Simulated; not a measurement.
# Al_Ti in K2TiF6 (P-3m1), charge −1, part 2 of 2

How does the lattice of K2TiF6 (P-3m1) respond to Al_Ti at charge −1, and which states lie at the filling edge? The model is a cell of 54 host atoms with 1 Ti taken out and 1 Al put in.

Plane-wave PAW DFT, PBEsol; relaxation and single points of a defect supercell at fixed charge in a uniform background.

So far: The structure; Relaxation, PBEsol.

## (3) Single point

Level of this step: plane-wave PAW DFT, PBEsol; single point of a charged defect supercell on the structure relaxed with PBEsol.

Defect states can disperse in a cell of this size, so the energy is taken again at a 2×2×2 shifted mesh, on the relaxed structure. This run also reports how far each state near the gap is spread.

The sampling is now a 2×2×2 shifted mesh.

Input file qm1.point/input.yaml:

```yaml
crystal:
  checkpoint: "../qm1.relax.run"
  host: checkpoint
total_charge: -1
basis:
  ecutwfc: 420
  xc_grid: 2
hamiltonian:
  xc: pbesol
kpoints:
  mp_grid: { grid: [2, 2, 2], shift: [0.5, 0.5, 0.5] }
scf:
  occupations: { method: fermi_dirac, width: 0.01 }
  max_iter: 80
output:
  forces: true
  eigenvalues: true
  charged_corrections:
    epsilon: [2.35, 2.35, 2.3]
    static_epsilon: [9.46, 9.46, 10.69]
    defect_position: [0.333333, 0.666667, 0.5]
  eigenstates: { localisation: true }
  populations: true
  band_densities: [{ bands: [v1, v1] }, { bands: [c1, c1] }]
  write_density: true
  write_potential: true
  volumetric_format: npy
checkpoint:
  read: "../qm1.relax.run"
  write: "../qm1.point.run"
  compress: false
  write_wavefunctions: false
  write_every: 100000
```

Run with:

```sh
$ dft run input.yaml --threads 4 --pin off --max-ram 7536MiB --backend cpu --events-out ev --progress --plain --runs-dir out
```

Numbers of over 12 decimals in the logs are rounded to 6 here.

Log:

```text
[...]
crystal.checkpoint: the structure is that of <dir>, a `relax` run, at its step 5: its result, under pbesol at a charge of -1 e; 54 atoms read, 0 with a starting moment; crystal.structure_sha256 for this input is
[...]
Crystal: 54 atoms, lattice volume = 785.695 Å³
Basis set: ecut = 420 eV, 15427 PW (Γ), exchange–correlation on 144×144×128 points (8 copies of the dense FFT grid, shifted against one another)
Bands: 266, of which v1, the nominal top of the filled ones, is band 212 counted from 1 (211 counted from 0)
Symmetry: 1 space group operations
[...]
k-points: 4 of 8 (time reversal used)
[...]
Stability of the state it starts from, as read at its close in the unpolarized treatment: not read negative (Ritz values of 1 − χ₀K, real part plus size of imaginary part, from 1.1 to 1.1, by its mixing steps under no symmetry)
[...]
iter 1 solved again at ethr=2.74e-8 eV; its pass at ethr=3.10e-3 eV (dr2=1.16e-4 eV) is discarded
[...]
SCF iter   4: F=-59972.563885 eV  HF=-59972.563885 eV  |F-HF|=1.87e-8  |Δ(HF+E_count)|=   1.08e-7  Δρ=2.55e-6  dr2=5.60e-8  ethr=2.36e-11  ⟨swp⟩=10.0  Hψ=6137  notcnv=0
SCF 1 converged in 4 iterations: F = -59972.563885 eV  dr2 = 5.60e-8
[...]
SCF converged after 4 iterations
Free energy (F): -59972.563885 eV
[...]
Internal energy: -59972.563885 eV  (E = F + TS)
E sigma→0 (E₀):  -59972.563885 eV
Fermi energy:    4.362119 eV
[...]
--- Forces (eV/Å), atoms counted from 1 ---
  atom   1  K      0.00204975     0.00033079    -0.00029255
  atom   2  K     -0.00089476     0.00067301    -0.00166179
  [... 8 atoms left out ...]
  atom  11  F     -0.00074016    -0.00020550    -0.00317490
  [... 2 atoms left out ...]
  atom  14  F      0.00044503    -0.00015711    -0.00312067
  [... 1 atom left out ...]
  atom  16  F     -0.00035787     0.00015383    -0.00282409
  [... 14 atoms left out ...]
  atom  31  K      0.00072120     0.00180661     0.00137796
  atom  32  K      0.00123714    -0.00064250    -0.00033390
  atom  33  K     -0.00133202    -0.00090960     0.00146863
  [... 1 atom left out ...]
  atom  35  Al    -0.00052922     0.00011030     0.00395610
  [... 11 atoms left out ...]
  atom  47  F     -0.00021258     0.00067751     0.00287188
  [... 1 atom left out ...]
  atom  49  F     -0.00000381     0.00110596     0.00274702
  [... 3 atoms left out ...]
  atom  53  F     -0.00021668    -0.00018450     0.00249928
  [... 1 atom left out ...]
  max |Σ_I F_I| component: 4.12e-6 eV/Å
[...]
F Makov-Payne    = n/a  (the rows are of the electrons' constant alone; dft place-levels tells what screens the charge)
[...]
--- Band table (eV) ---
[...]
[... further k-points left out ...]
--- Löwdin populations: 54 sites ---
  site symbol       q [e]
     0      K      8.1633
     1      K      8.1633
  [... 8 atoms left out ...]
    10      F      7.6140
  [... 2 atoms left out ...]
    13      F      7.6140
  [... 1 atom left out ...]
    15      F      7.6140
  [... 14 atoms left out ...]
    30      K      8.1632
    31      K      8.1633
    32      K      8.1632
  [... 1 atom left out ...]
    34     Al      1.6759
  [... 11 atoms left out ...]
    46      F      7.6140
  [... 1 atom left out ...]
    48      F      7.6140
  [... 3 atoms left out ...]
    52      F      7.6140
  [... 1 atom left out ...]
  spilling = 0.003312 (of n_electrons = 424.000000)
--- Band densities, each state counted as filled ---
  window                                       electrons  max residual (eV)  cut levels
  bands: [v1, v1]                               2.000000             2.5e-9           0
  bands: [c1, c1]                               2.000000             3.4e-4           0
```

Run time: 56 s. Hardware: 4 threads of Arm Neoverse V1, shared host; peak memory 3.8 GiB.

Under PBEsol at a 2×2×2 shifted mesh the largest force component on this structure is 0.00 eV/Å.

From eigenstates.tsv, first k-point; energies on the run's zero. The participation number counts the atoms that a state is spread over, of 54; bands count from 0.

```tsv
spin	band	energy (eV)	occupation	participation	largest share on	share
both	206	1.884	2.00	7.3	F49	0.15
both	207	1.885	2.00	7.3	F47	0.16
both	208	1.995	2.00	7.4	F53	0.15
both	209	2.233	2.00	6.4	F47	0.16
both	210	2.361	2.00	5.6	F47	0.25
both	211	2.362	2.00	5.6	F53	0.22
both	212	6.361	0.00	3.5	Ti36	0.37
both	213	6.370	0.00	3.9	Ti36	0.36
both	214	6.373	0.00	3.5	Ti36	0.37
both	215	6.400	0.00	7.5	Ti34	0.21
both	216	6.405	0.00	7.6	Ti34	0.21
```

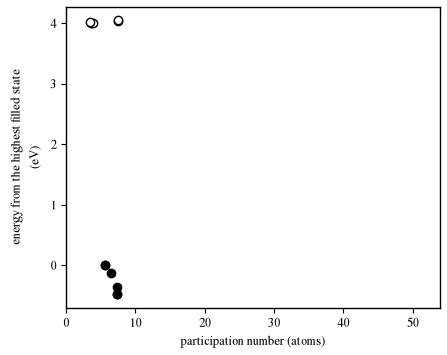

States next to the filling edge at the first k-point: energy against spread. Filled marks are occupied, open marks empty.

Under PBEsol at the first k-point of a 2×2×2 shifted mesh, the highest filled state is spread over 6 of 54 atoms, and the lowest empty one, 4.00 eV above it, is spread over 4 of 54 atoms.

Löwdin populations of the atoms near the centre, and their excess over far atoms of the same element, which can also hold differences between inequivalent host sites (the log counts sites from 0):

```tsv
atom	distance from the centre (Å)	electrons	excess
Al35	0.01	1.676	-
F47	1.82	7.614	0.118
F49	1.82	7.614	0.118
F53	1.82	7.614	0.118
F14	1.84	7.614	0.118
F11	1.84	7.614	0.118
F16	1.84	7.614	0.118
K32	3.37	8.163	-0.013
```

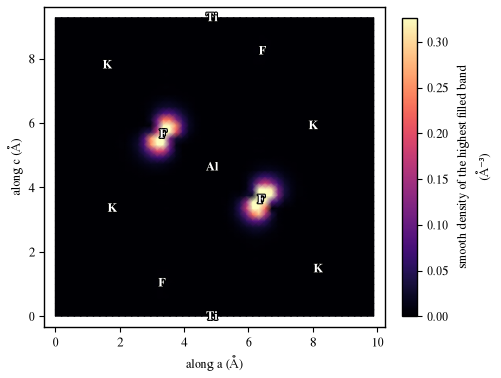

Smooth density of the highest filled band in the ac plane at fractional y = 0.667, through the centre, with atoms of K and Ti and F and Al within 0.45 Å of it.

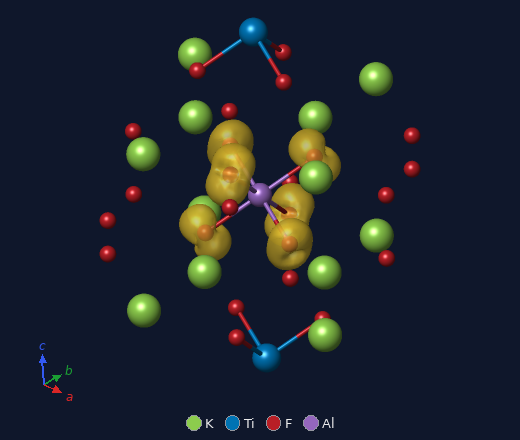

Surface of smooth density of the highest filled band = 0.055 Å⁻³, which holds about 70 % of the integral of its size. Atoms within 5.5 Å of the centre are drawn.

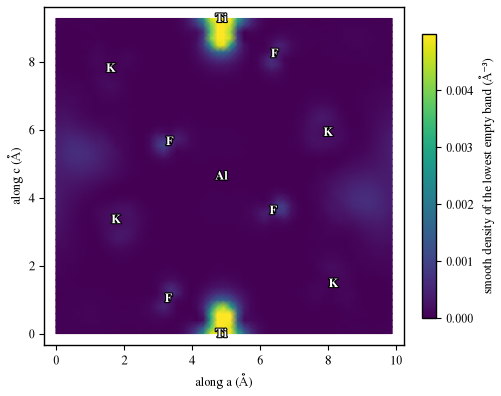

Smooth density of the lowest empty band in the ac plane at fractional y = 0.667, through the centre, with atoms of K and Ti and F and Al within 0.45 Å of it.

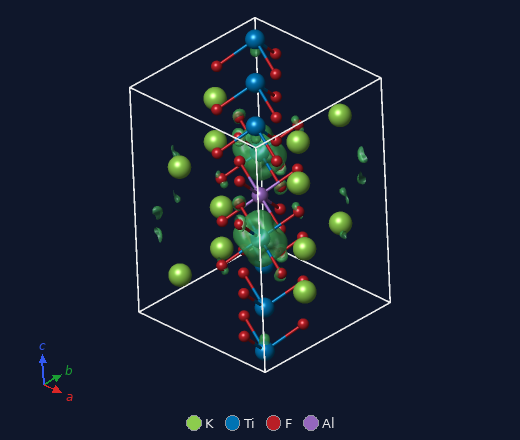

Surface of smooth density of the lowest empty band = 0.039 Å⁻³, which holds about 70 % of the integral of its size.

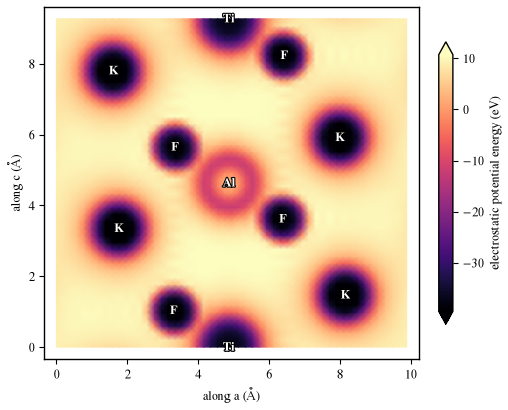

Electrostatic potential energy in the ac plane at fractional y = 0.667, through the centre, with atoms of K and Ti and F and Al within 0.45 Å of it. With pseudopotentials it is smooth inside the atoms' cores, unlike the true potential.

## (4) A faulty input

The same state is set up once more, with less care.

Input file qm1.try0/input.yaml:

```yaml
crystal:
  lattice:
    - [8.56710139, 4.94621829, 0.0]
    - [-8.56710139, 4.94621829, 0.0]
    - [0.0, 0.0, 9.27079575]
  atoms:
    - { symbol: K, position: [0.01785056, 0.66664288, 0.36038291] }
    - { symbol: K, position: [0.33328941, 0.35101452, 0.36048157] }
    - { symbol: K, position: [0.64879879, -0.01793073, 0.36055821] }
[... 7 atom lines left out ...]
    - { symbol: F, position: [0.48723657, 0.66667862, 0.38909111] }
[... 2 atom lines left out ...]
    - { symbol: F, position: [0.33320107, 0.82031091, 0.38908741] }
[... 1 atom line left out ...]
    - { symbol: F, position: [0.17957352, 0.512645, 0.38900477] }
[... 14 atom lines left out ...]
    - { symbol: K, position: [0.01786075, 0.35122379, 0.63727781] }
    - { symbol: K, position: [0.3333106, -0.01815807, 0.63755201] }
    - { symbol: K, position: [0.64868907, 0.66651677, 0.63721828] }
[... 1 atom line left out ...]
    - { symbol: Al, position: [0.33329106, 0.66651107, 0.49866482] }
[... 11 atom lines left out ...]
    - { symbol: F, position: [0.48699587, 0.82035437, 0.60836767] }
[... 1 atom line left out ...]
    - { symbol: F, position: [0.17933318, 0.66632708, 0.60827516] }
[... 3 atom lines left out ...]
    - { symbol: F, position: [0.33339849, 0.5127492, 0.60830567] }
    - { symbol: F, position: [0.66727253, 0.17662693, 0.61172615] }
  host:
    repeats: [1, 1, 2]
    atoms:
      - { symbol: K, position: [0.0, 0.66666667, 0.69981213] }
      - { symbol: K, position: [0.33333333, 0.33333333, 0.69981213] }
      # ... 25 more atoms of the perfect host
total_charge: -4
basis:
  ecutwfc: 420
  xc_grid: 2
hamiltonian:
  xc: pbesol
kpoints:
  mp_grid: { grid: [1, 1, 1], shift: [0.25, 0.25, 0.25] }
scf:
  occupations: { method: fixed }
  max_iter: 100
output:
  forces: true
  eigenvalues: true
  charged_corrections:
    epsilon: [2.35, 2.35, 2.3]
    static_epsilon: [9.46, 9.46, 10.69]
    defect_position: [0.333333, 0.666667, 0.5]
```

Log:

```text
Error: inconsistent input (scf.occupations.method, magnetization): a σ = 0 step fill (method: fixed, or a smearing width below the step floor) cannot realise an odd electron count (427) without a locked total moment — the per-k integer fill puts the same [...]
```

Elapsed: 0.09 s, on 4 threads; peak memory 0.092 GiB.

The input was rejected at the start.

The program's message: “Error: inconsistent input (scf.occupations.method, magnetization): a σ = 0 step fill (method: fixed, or a smearing width below the step floor) cannot realise an odd electron count (427) without a lock …”

The fault put into the input: a charge that the system can't hold.

What was changed: total_charge = -4 (was -1).

From the caveats of place-levels on the PBEsol run of this state at a 2×2×2 shifted mesh, each cut to its opening words:

- charge −1: it parts from the run at its places by a charge that spreads by about 1.9 Å along one vector (1.6 Å or more is wide), by its potential at epsilon [2.35, 2.35, [...]
- charge −1: its alignment with the host at atomic sites is doubtful: the mean over the far sites moves by -0.1179 eV from their farther parts to their nearer, more than [...]

## (5) Outcome

| Quantity | Value |
| --- | --- |
| charge | −1 |
| total moment | none, the run has no spin polarisation |
| energy gained in the first finished relaxation of this state as set up | 0.97 eV, from the randomly displaced start |
| largest displacement from the ideal sites | 0.21 Å |
| neighbours of Al35 | F 1.83, F 1.83, F 1.83, F 1.83, F 1.83, F 1.83 Å |
| move of Al35 off its site | 0.00 Å |
| highest filled state at the first k-point | spread over 6 of 54 atoms |
| lowest empty state at the first k-point | 4.00 eV above it, spread over 4 of 54 atoms |

In words: At charge −1 the cell relaxes by 0.97 eV from its start (a figure that depends in part on that start) in its first finished relaxation; after the last one (PBEsol) atoms stand up to 0.21 Å from the ideal sites; at the first k-point the highest filled state is spread over 6 of 54 atoms and the lowest empty one lies 4.00 eV above it. place-levels (PBEsol) holds charge −1 at 0 μB, and puts (0/−1) at 0.81 eV above the valence top, with a gap of 5.01 eV. The energy fell by 0.972 eV from the randomly displaced start; against the sites as typed, K33 ends farthest off, by 0.21 Å, once the mean shift is taken out. Against a neutral run at the same places, place-levels reads the difference in charge as wide (1.93 Å where it is widest against the cell, wide from 1.61 Å); the carrier so read can be that of either run. Limits: PBEsol makes the gap too small and tends to spread out bound carriers.

[Logs are printed without paths, hosts, clocks, repeated set-up lines and the standing remarks that a program may print on its own settings, such as how far it seeks lower states.]

[Hosts, paths, dates, database ids (printed as entryN), source tags and the programs' standing remarks are cut or masked in the printed files.]

[A defect's name tells the site on which it was built; relaxed atoms can leave that site.]

[For some hosts the program warned that the k-mesh of the response run may be too coarse for force constants and the static dielectric constant; such warnings are not shown here.]
